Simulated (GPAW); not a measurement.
**NaF (Villiaumite): dielectric function**

What do local fields and a kernel do to the response of NaF (Villiaumite)?

Method: PBE and many-body steps on it, plane waves, in GPAW 26.7.0.

## 1. Set-up

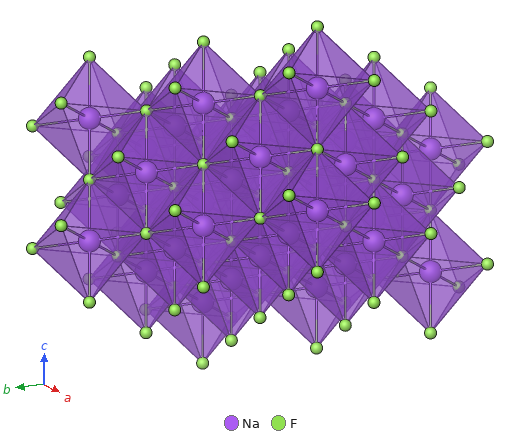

Start, viewed from a free direction; sodium purple, fluorine green. 2×2×1 cells are drawn. This picture shows the conventional cell, with its axes. Some periodic images of atoms are drawn too.

As a file:

```
Na F
1.0
     0.00000    2.32000    2.32000
     2.32000    0.00000    2.32000
     2.32000    2.32000    0.00000
Na F
1 1
Direct
  0.00000 0.00000 0.00000
  0.50000 0.50000 0.50000
```

The cell and positions come from the Crystallography Open Database and are kept as given unless a step says otherwise.

## 2. Empty states on the mesh, 10×10×10 mesh, 33 bands

This step: GPAW 26.7.0; DFT, PBE, plane waves, PAW.

The sums over transitions need many empty states on a uniform mesh; this step solves for them.

run.py reads:

```python
import json
import numpy as np
from gpaw.mpi import world
from gpaw import GPAW

calc = GPAW('gs.gpw').fixed_density(kpts={'size': (10, 10, 10), 'gamma': True},
    nbands=39,
    convergence={'bands': 33},
    txt='nscf.txt')
calc.write('full.gpw', mode='all')
res = {}
kpts = calc.get_ibz_k_points()
res['kpts'] = kpts
res['eigenvalues'] = [calc.get_eigenvalues(kpt=k) for k in range(len(kpts))]
res['n_electrons'] = calc.get_number_of_electrons()

if world.rank == 0:
    with open('result.json', 'w') as f:
        json.dump(res, f, default=lambda x: x.tolist())
```

Run with:

```sh
mpirun -n 4 gpaw python run.py
```

Numbers of over 12 decimals in the logs are rounded to 6 here.

The log of the run:

```text
Diagonalizing LCAO Hamiltonian
Converting LCAO to pw mode
convergence criteria:
- Maximum integral of absolute [eigenst]ate change: 4e-08 eV^2 / valence electron
maximum number of iterations: 100

SCF iterations
|iter     |     time |      energy | eigst |  dens |
|iter:   1|  |             | +3.74 |       |
|iter:   2|  |             | +2.17 |       |
|iter:   3|  |             | +0.96 |       |
[...]
|iter:  15|  |             | -6.50 |       |
|iter:  16|  |             | -7.07 |       |
|iter:  17|  |             | -7.47c|       |
SCF steps: 17
  __  _  _
 | _ |_)|_||  |
 |__||  | ||/\| - 26.7.0

Input parameters:
  mode=PW(ecut=600.0),
  convergence={'bands': 33},
  gpts=array([20, 20, 20]),
  kpts=MonkhorstPack(size=(10, 10, 10), gamma=True),
  maxiter=100,
  nbands=39,
  occupations=Occupations(name='fermi-dirac', width=0.001, fixmagmom=False),
  parallel={},
  xc=XC(name='PBE')
# Writing to full.gpw (mode='all')
  [... matrices ...]

timing:  # [seconds]
  Total: 0.041  # ━━━━━━━━━━━━━━━━━━━━━━━━━━━━━━━━━━━━━━━━━━━━━━━━━━━━━━━━━━━
```

It took 12 s on 4 MPI ranks of Arm Neoverse V1, shared host; peak memory 0.65 GiB; 49 s of CPU time.

Numbers from this step:

| Quantity | Value |
| --- | --- |
| gap | 6.307 eV |
| k of the valence top | 0, 0, 0 |
| k of the conduction bottom | 0, 0, 0 |
| least direct gap | 6.307 eV |
| k points computed | 47 |
| lowest point of the top converged band, above the valence top | 55.8781 eV |

On this mesh the gap is 6.307 eV.

## 3. RPA response

The response function is computed on a frequency grid, with local fields up to the given cutoff.

This step: linear response, RPA, on PBE, plane waves, PAW.

run.py reads:

```python
import json
import numpy as np
from gpaw.mpi import world
from gpaw.response.df import DielectricFunction

df = DielectricFunction('full.gpw',
    ecut=50,
    nbands=33,
    eta=0.2,
    frequencies={'type': 'nonlinear', 'domega0': 0.05, 'omega2': 10.0},
    intraband=False,
    txt='df.txt')
res = {'optical': {}, 'eels': []}
for d in 'x':
    y0, y = df.get_dielectric_function(direction=d, xc='RPA', filename=None)
    res['optical'][d] = [y0.real, y0.imag, y.real, y.imag]
res['w'] = df.get_frequencies()
for q_c in [[0.1, 0, 0], [0.2, 0, 0], [0.5, 0, 0], [0.8, 0, 0], [1.2, 0, 0]]:
    res['eels'].append(df.get_eels_spectrum(q_c=q_c, xc='RPA', filename=None))

if world.rank == 0:
    with open('result.json', 'w') as f:
        json.dump(res, f, default=lambda x: x.tolist())
```

Run with:

```sh
mpirun -n 4 gpaw python run.py
```

The log of the run:

```text
Using integrator: PointIntegrator
NonLinearFrequencyDescriptor(from 0.000 to 83.949 eV, 376 points)
Nonperiodic BCs:  [False False False]
Using integrator: PointIntegrator
NonLinearFrequencyDescriptor(from 0.000 to 83.949 eV, 376 points)
Nonperiodic BCs:  [False False False]

Calculating chi0 body with:
    Ground state adapter containing:
    Number of spins: 1
    Number of kpoints: 1000
    Number of irreducible kpoints: 47
    Number of completely occupied states: 7
    Number of partially occupied states: 7
    Occupied states memory: 0.8544921875 M / cpu

    Linear response parametrization:
    q_c: [0.0, 0.0, 0.0]
    Number of frequency points: 376
    Planewave cutoff: 50.0
    Number of bands: 33
    Number of planewaves: 15
    Broadening (eta): 0.2
    comm.size: 4
    kncomm.size: 4
    blockcomm.size: 1

    Memory estimate of potentially large arrays:
        chi0_wGG: 1.290894 M / cpu
Integrating chi0 body.

Symmetries of q_c:
    Direct symmetries (Uq -> q): 48
    Indirect symmetries (TUq -> q): 0
In total 48 allowed symmetries.

  [... matrices ...]
47 groups of equivalent kpoints. 95.3% reduction.

Integral kind: spectral function

Calculating chi0 optical extensions with:
    Ground state adapter containing:
    Number of spins: 1
    Number of kpoints: 1000
    Number of irreducible kpoints: 47
    Number of completely occupied states: 7
    Number of partially occupied states: 7
    Occupied states memory: 0.8544921875 M / cpu

    Linear response parametrization:
    Number of frequency points: 376
    Planewave cutoff: 50.0
    Number of bands: 33
    Number of planewaves: 15
    Broadening (eta): 0.2
Integrating chi0 head and wings.

Symmetries of q_c:
    Direct symmetries (Uq -> q): 48
    Indirect symmetries (TUq -> q): 0
In total 48 allowed symmetries.

  [... matrices ...]
47 groups of equivalent kpoints. 95.3% reduction.

Integral kind: spectral function wings

Calculating chi0 body with:
    Ground state adapter containing:
    Number of spins: 1
    Number of kpoints: 1000
    Number of irreducible kpoints: 47
    Number of completely occupied states: 7
    Number of partially occupied states: 7
    Occupied states memory: 0.8544921875 M / cpu

    Linear response parametrization:
    q_c: [0.1, 0.0, 0.0]
    Number of frequency points: 376
    Planewave cutoff: 50.0
    Number of bands: 33
    Number of planewaves: 15
    Broadening (eta): 0.2
    comm.size: 4
    kncomm.size: 4
    blockcomm.size: 1

    Memory estimate of potentially large arrays:
        chi0_wGG: 1.290894 M / cpu
Integrating chi0 body.

Symmetries of q_c:
    Direct symmetries (Uq -> q): 6
    Indirect symmetries (TUq -> q): 0
In total 6 allowed symmetries.

  [... matrices ...]
220 groups of equivalent kpoints. 78.0% reduction.

Integral kind: spectral function

[... 4 further calls ...]
```

Elapsed: 10 s, on 4 MPI ranks; peak memory 0.88 GiB; 40 s of CPU time.

This step gave:

```yaml
eps_at_zero_frequency: 1.773
the_same_without_local_fields: 1.847
```

The static value is 1.77.

The ε₂ has structure finer than the step of the table below, so its rows give means over 2.5 eV, whole bins alone (the curve runs from 0 to 39.8 eV). Peaks (eV: height): xx, no local fields 7.60: 0.721, 11.00: 1.22, 14.00: 1.77, 19.20: 1.12, 32.80: 0.500; xx, local fields 7.60: 0.702, 9.80: 0.856, 11.00: 1.1, 14.00: 1.46, 20.40: 0.979, 30.00: 0.436.

RPA, broadening 0.2 eV. Table of ε₂ by photon energy; means over each step:

```
photon energy (eV)  xx, no local fields  xx, local fields
               2.5              0.00651           0.00603
               5.0               0.0359            0.0343
               7.5                0.523             0.507
              10.0                0.836             0.771
              12.5                0.917             0.756
              15.0                 1.11             0.956
              17.5                0.746             0.616
              20.0                0.927             0.802
              22.5                0.450             0.427
              25.0                0.349             0.340
              27.5                0.318             0.274
              30.0                0.436             0.398
              32.5                0.452             0.393
              35.0                0.334             0.365
              37.5                0.268             0.296
```

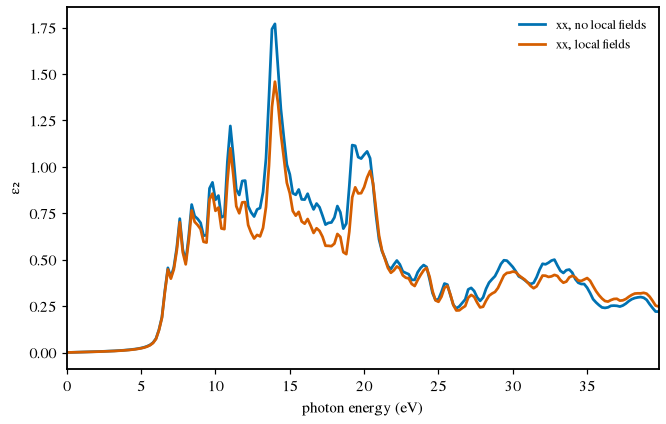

ε₂ against photon energy.

The loss function, xx has structure finer than the step of the table below, so its rows give means over 2 eV, whole bins alone (the curve runs from 0 to 39.8 eV). Peaks (eV: height): 11.2: 0.313, 14.8: 0.499, 21.0: 0.764, 24.4: 0.488, 35.2: 0.438.

Optical limit, local fields. The loss function, xx by energy loss; means over each step:

```
energy loss (eV)  loss function, xx
               2            0.00137
               4            0.00371
               6             0.0308
               8              0.135
              10              0.190
              12              0.258
              14              0.341
              16              0.422
              18              0.349
              20              0.505
              22              0.539
              24              0.404
              26              0.285
              28              0.242
              30              0.332
              32              0.345
              34              0.390
              36              0.369
              38              0.335
```

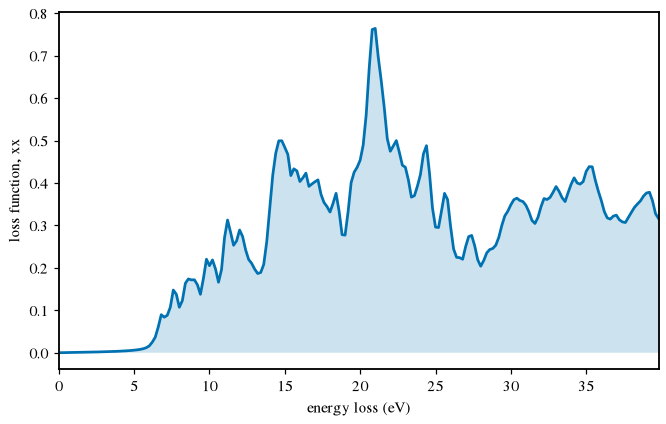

Loss function, xx against energy loss.

The -Im 1/eps(q) has structure finer than the step of the table below, so its rows give means over 2.5 eV, whole bins alone (the curve runs from 0 to 39.8 eV). Peaks (eV: height): q = 0.235 1/A 14.60: 0.484, 21.00: 0.728, 24.40: 0.467, 35.20: 0.434; q = 0.469 1/A 12.00: 0.278, 14.60: 0.464, 21.00: 0.662, 35.00: 0.440; q = 1.173 1/A 15.40: 0.292, 21.60: 0.441, 34.40: 0.439, 38.60: 0.378; q = 1.876 1/A 15.40: 0.165, 21.00: 0.263, 34.80: 0.371, 39.20: 0.378; q = 2.815 1/A 20.80: 0.0943, 31.60: 0.207, 35.00: 0.178, 39.40: 0.200.

RPA, local fields; q along the first reciprocal vector. -Im 1/eps(q) against energy loss; means over each step:

```
energy loss (eV)  q = 0.235 1/A  q = 0.469 1/A  q = 1.173 1/A  q = 1.876 1/A  q = 2.815 1/A
             2.5        0.00174        0.00156         8.6e-4         4.0e-4         1.4e-4
             5.0        0.00707        0.00541        0.00229         9.8e-4         3.5e-4
             7.5          0.103         0.0844         0.0175        0.00517        0.00193
            10.0          0.193          0.180          0.103         0.0239        0.00645
            12.5          0.236          0.233          0.174         0.0627         0.0161
            15.0          0.414          0.398          0.260          0.144         0.0367
            17.5          0.355          0.332          0.207         0.0964         0.0291
            20.0          0.483          0.449          0.296          0.160         0.0585
            22.5          0.471          0.468          0.376          0.214         0.0737
            25.0          0.361          0.350          0.280          0.179         0.0607
            27.5          0.238          0.236          0.211          0.147         0.0557
            30.0          0.327          0.329          0.327          0.269          0.138
            32.5          0.360          0.374          0.389          0.324          0.174
            35.0          0.396          0.403          0.413          0.339          0.160
            37.5          0.326          0.331          0.348          0.312          0.152
```

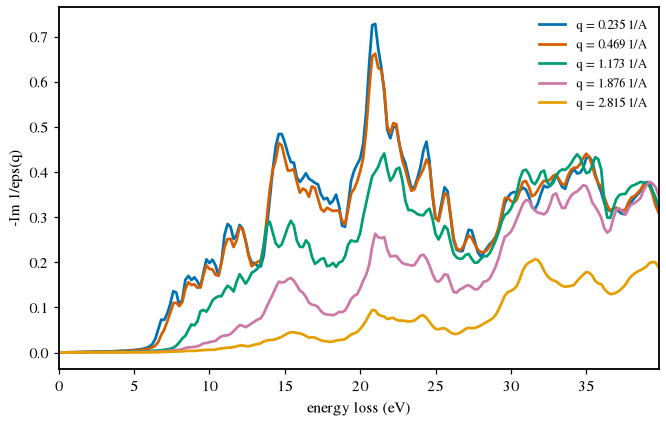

-Im 1/eps(q) against energy loss.

## 4. ALDA response

This step: linear response, ALDA, on PBE, plane waves, PAW.

run.py, as its differences from that of step 3:

```diff
@@ -14,7 +14,7 @@
 for d in 'x':
-    y0, y = df.get_dielectric_function(direction=d, xc='RPA', filename=None)
+    y0, y = df.get_dielectric_function(direction=d, xc='ALDA', filename=None)
     res['optical'][d] = [y0.real, y0.imag, y.real, y.imag]
 res['w'] = df.get_frequencies()
-for q_c in [[0.1, 0, 0], [0.2, 0, 0], [0.5, 0, 0], [0.8, 0, 0], [1.2, 0, 0]]:
-    res['eels'].append(df.get_eels_spectrum(q_c=q_c, xc='RPA', filename=None))
+for q_c in [[0.5, 0, 0]]:
+    res['eels'].append(df.get_eels_spectrum(q_c=q_c, xc='ALDA', filename=None))
```

Run with:

```sh
mpirun -n 4 gpaw python run.py
```

The log of the run:

```text
Using integrator: PointIntegrator
NonLinearFrequencyDescriptor(from 0.000 to 83.949 eV, 376 points)
Nonperiodic BCs:  [False False False]
Using integrator: PointIntegrator
NonLinearFrequencyDescriptor(from 0.000 to 83.949 eV, 376 points)
Nonperiodic BCs:  [False False False]

Calculating chi0 body with:
    Ground state adapter containing:
    Number of spins: 1
    Number of kpoints: 1000
    Number of irreducible kpoints: 47
    Number of completely occupied states: 7
    Number of partially occupied states: 7
    Occupied states memory: 0.8544921875 M / cpu

    Linear response parametrization:
    q_c: [0.0, 0.0, 0.0]
    Number of frequency points: 376
    Planewave cutoff: 50.0
    Number of bands: 33
    Number of planewaves: 15
    Broadening (eta): 0.2
    comm.size: 4
    kncomm.size: 4
    blockcomm.size: 1

    Memory estimate of potentially large arrays:
        chi0_wGG: 1.290894 M / cpu
Integrating chi0 body.

Symmetries of q_c:
    Direct symmetries (Uq -> q): 48
    Indirect symmetries (TUq -> q): 0
In total 48 allowed symmetries.

  [... matrices ...]
47 groups of equivalent kpoints. 95.3% reduction.

Integral kind: spectral function

Calculating chi0 optical extensions with:
    Ground state adapter containing:
    Number of spins: 1
    Number of kpoints: 1000
    Number of irreducible kpoints: 47
    Number of completely occupied states: 7
    Number of partially occupied states: 7
    Occupied states memory: 0.8544921875 M / cpu

    Linear response parametrization:
    Number of frequency points: 376
    Planewave cutoff: 50.0
    Number of bands: 33
    Number of planewaves: 15
    Broadening (eta): 0.2
Integrating chi0 head and wings.

Symmetries of q_c:
    Direct symmetries (Uq -> q): 48
    Indirect symmetries (TUq -> q): 0
[...]
(0,0)   1.00000000  0.99982320  yes
      (1,-1)  0.00000000  0.00000000  yes
      (1,0)   0.00000000  0.00000000  yes
[...]
In total: 0.999999 of the surface norm square is covered on average
      In total: 0.999999 of the surface norm square could be covered on average

    RSHE of atom 1
      (l,m)   max weight  avg weight  included
[...]
In total: 1.000000 of the surface norm square is covered on average
      In total: 1.000000 of the surface norm square could be covered on average

  [... matrices ...]

Calculating chi0 body with:
    Ground state adapter containing:
    Number of spins: 1
    Number of kpoints: 1000
    Number of irreducible kpoints: 47
    Number of completely occupied states: 7
    Number of partially occupied states: 7
    Occupied states memory: 0.8544921875 M / cpu

    Linear response parametrization:
    q_c: [0.5, 0.0, 0.0]
    Number of frequency points: 376
    Planewave cutoff: 50.0
    Number of bands: 33
    Number of planewaves: 22
    Broadening (eta): 0.2
    comm.size: 4
    kncomm.size: 4
    blockcomm.size: 1

    Memory estimate of potentially large arrays:
        chi0_wGG: 2.77685546875 M / cpu
Integrating chi0 body.

Symmetries of q_c:
    Direct symmetries (Uq -> q): 12
    Indirect symmetries (TUq -> q): 0
In total 12 allowed symmetries.

  [... matrices ...]
116 groups of equivalent kpoints. 88.4% reduction.

Integral kind: spectral function

Calculating ALDA kernel
Calculating f(G)
    Calculating PAW corrections

    RSHE of atom 0
      (l,m)   max weight  avg weight  included
[...]
[... further lines of this kind ...]
      In total: 0.999999 of the surface norm square is covered on average
      In total: 0.999999 of the surface norm square could be covered on average

    RSHE of atom 1
      (l,m)   max weight  avg weight  included
[...]
(4,-2)  0.00000000  0.00000000  yes
      (4,-1)  0.00000000  0.00000000  yes
      In total: 1.000000 of the surface norm square is covered on average
      In total: 1.000000 of the surface norm square could be covered on average
```

It took 5.1 s on 4 MPI ranks; peak memory 0.9 GiB.

This step gave:

```
ε at zero frequency           : 1.820
the same without local fields : 1.847
```

The static value is 1.82.

The ε₂ has structure finer than the step of the table below, so its rows give means over 2.5 eV, whole bins alone (the curve runs from 0 to 39.8 eV). Peaks (eV: height): xx, no local fields 7.60: 0.721, 11.00: 1.22, 14.00: 1.77, 19.20: 1.12, 32.80: 0.500; xx, local fields 7.60: 0.709, 11.00: 1.17, 14.00: 1.66, 20.20: 1.04, 32.80: 0.519.

ALDA, broadening 0.2 eV. The ε₂ by photon energy; means over each step:

```
photon energy (eV)  xx, no local fields  xx, local fields
               2.5              0.00651           0.00630
               5.0               0.0359            0.0351
               7.5                0.523             0.514
              10.0                0.836             0.806
              12.5                0.917             0.861
              15.0                 1.11              1.04
              17.5                0.746             0.678
              20.0                0.927             0.881
              22.5                0.450             0.445
              25.0                0.349             0.350
              27.5                0.318             0.300
              30.0                0.436             0.440
              32.5                0.452             0.477
              35.0                0.334             0.373
              37.5                0.268             0.294
```

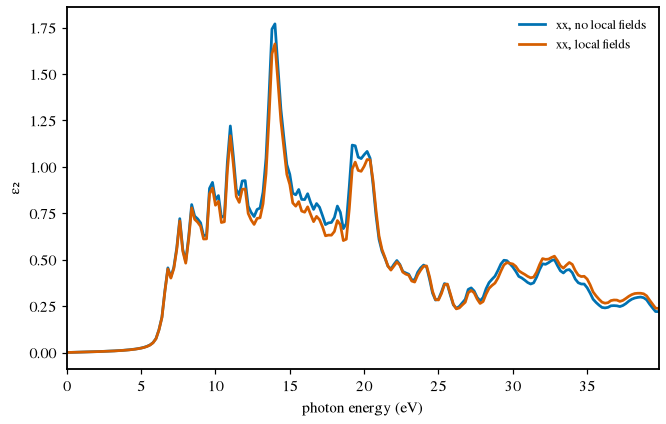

ε₂ against photon energy.

[end of part 1 of 2]

[Paths, hosts, dates, memory and timing lines, banners, echoed tables and standing remarks are left out of the program output.]

[Logs are printed without paths, hosts, clocks, repeated set-up lines and the standing remarks that a program may print on its own settings, such as how far it seeks lower states.]

[Runs of the session that timed out or met a known fault of the program may be left out.]

[Hosts, paths, dates, database ids (printed as entryN), source tags and the programs' standing remarks are cut or masked in the printed files.]
